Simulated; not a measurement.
Geometry relaxation, with input and output: N2

The run: geometry relaxation of N2. Method and program: RKS PBE0-D4/def2-TZVP.

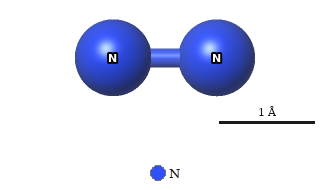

*The structure as given in the input (ball-and-stick view, seen on its broad side).*

Bond lengths as drawn: N–N 1.09 Å.

**Input file**
```yaml
crystal:
  periodic: [false, false, false]
  atoms:
    - {symbol: N, position_ang: [0.549576, -0.216006, -3.245820]}
    - {symbol: N, position_ang: [-0.071369, -0.356600, -2.361810]}
basis:
  gaussian: {orbitals: def2-TZVP}
hamiltonian: {xc: pbe0, dispersion: d4}
relax: {f_tol: 0.005, max_steps: 200}
```

Hardware: 2 CPU threads, shared host.

**Log**
```
Functional definition: PBE0
  name "PBE0"
  cite "Adamo & Barone, J. Chem. Phys. 110, 6158 (1999) doi:10.1063/1.478522"
  cite "Perdew, Burke & Ernzerhof, Phys. Rev. Lett. 77, 3865 (1996) doi:10.1103/PhysRevLett.77.3865"
  parent pbe
  parameter a = 0.25
  parameter kappa = 0.804
  parameter beta = 0.06672455060314922
  exchange = (1 - a)*pbe_x(kappa = kappa, mu = beta*pi^2/3) + a*exact_x
  correlation = pbe_c(beta = beta)
310 factors; their error is unknown
mean field evaluation 1: about -2977.2105 eV, gradient 2.3e1 eV
mean field evaluation 2: about -2977.7439 eV, gradient 1.5e1 eV
mean field evaluation 4: about -2978.1695 eV, gradient 6.8e-2 eV
mean field evaluation 8: about -2978.1854 eV, gradient 3.4e-3 eV
mean field -2978.18540634 eV, -109.4462949963 hartree, gradient 3.9e-6 eV, S^2 0.000000; 0 other end points of the search recorded, 0 dependent functions left out
the calculation of the forces begins
reference -2978.18542206 eV, -109.4462955740 hartree; 7, 7 occupied and 55, 55 virtual orbitals, 310 factors
relax step   1: F+E_penalty+E_count = -2978.19339559 eV  Δ(F+E_penalty+E_count) = +0.000e0 eV  max|allowed force component| = 9.021e-3 eV/Å  Δτ_max = 0.0000 Å  (22 SCF iters, accepted)
these checks for a lower state are left out or cut short: starts, cluster_reference, orbital_swaps, neighbouring_geometries, increment
310 factors; their error is unknown
mean field evaluation 16: about -2978.1853 eV, gradient 2.5e-1 eV
mean field -2978.18540671 eV, -109.4462950102 hartree, gradient 4.7e-6 eV, S^2 0.000000; 0 other end points of the search recorded, 0 dependent functions left out
the calculation of the forces begins
reference -2978.18542244 eV, -109.4462955879 hartree; 7, 7 occupied and 55, 55 virtual orbitals, 310 factors
relax step   2: F+E_penalty+E_count = -2978.19339597 eV  Δ(F+E_penalty+E_count) = -3.754e-7 eV  max|allowed force component| = 1.677e-3 eV/Å  Δτ_max = 0.0000 Å  (28 SCF iters, accepted)
310 factors; their error is unknown
mean field evaluation 32: about -2978.1695 eV, gradient 6.8e-2 eV
mean field -2978.18540671 eV, -109.4462950102 hartree, gradient 4.7e-6 eV, S^2 0.000000; 1 other end points of the search recorded, 0 dependent functions left out
the calculation of the forces begins
reference -2978.18542244 eV, -109.4462955879 hartree; 7, 7 occupied and 55, 55 virtual orbitals, 310 factors
Total energy: -2978.19341169 eV, -109.4465891875 hartree
Atom 0 at     0.549600    -0.216001    -3.245854 Å, force    -0.001178    -0.000267     0.001677 eV/Å
Atom 1 at    -0.071393    -0.356605    -2.361776 Å, force     0.001178     0.000267    -0.001677 eV/Å
Dipole moment:    -0.000000    -0.000000    -0.000000 e Å
```

**Key numbers**

| quantity | value |
| --- | --- |
| outcome | converged |
| total energy | −2978.1934 eV |
| mean-field energy | −2978.1854 eV |
| dispersion energy | −0.0080 eV |
| SCF solution under orbital rotations | stable |
| largest force (length of the vector) at the end | 0.002 eV/Å |
| dipole moment | 0.00 D |
| peak memory | 0.13 GiB |

Time and hardware: the PBE0-D4/def2-TZVP relaxation behind this (2 atoms in its input) took 0.45 s of wall time on 2 threads (processor not recorded). The program was a development build.
